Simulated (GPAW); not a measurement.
# Momentum dependence of losses in Mg₂Ge

Mg₂Ge (space group Fm3̄m, No. 225); a = 6.378 Å. GPAW computed the loss function with PBE in the random-phase approximation, with local fields, on 18 × 18 × 18 k-points and with Lorentzian lines of 0.40 eV full width. Each curve belongs to one momentum that the fast electron hands over, and is widened by a Gaussian of 0.8 eV, much as a spectrometer would do.

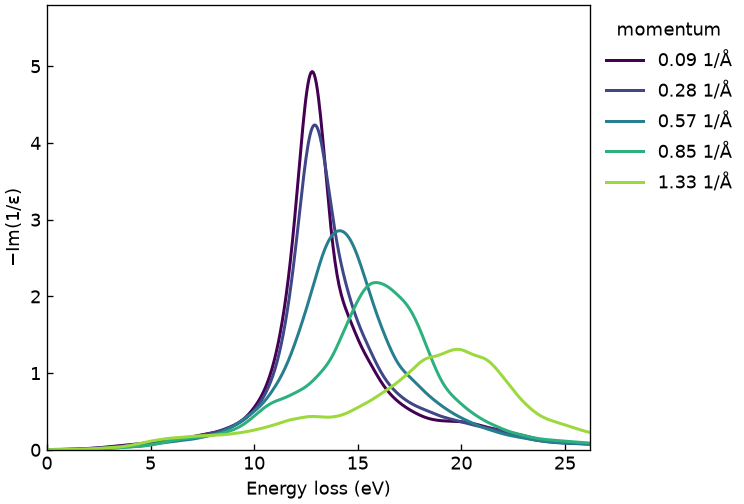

```
momentum (1/Å)  highest point (eV)  its height
          0.09                12.8        4.93
          0.28                12.9        4.23
          0.57                14.2        2.85
          0.85                15.9        2.18
          1.33                19.8        1.31
```

The highest point moves up with momentum, from 12.8 to 19.8 eV. Such a step can come from weight that passes from one maximum to another, rather than from one excitation that shifts. The momentum points along a body diagonal of the cube.

Wall times in the study that this comes from, which may hold more runs than are used here (GPAW, PBE, Mg2Ge, 3 atoms, cutoff 500 eV), all on 1 thread of Arm Neoverse V2, shared host:

| run | k-mesh | local-field cutoff | wall time |
| --- | --- | --- | --- |
| SCF | 6×6×6 | – | 8.4 s |
| states at fixed density | 18×18×18 | – | 5.5 min |
| loss spectrum | 18×18×18 | 80 eV | 10 min |

Each time is that of one step. Some steps read the files of earlier runs, which need not all be listed here.
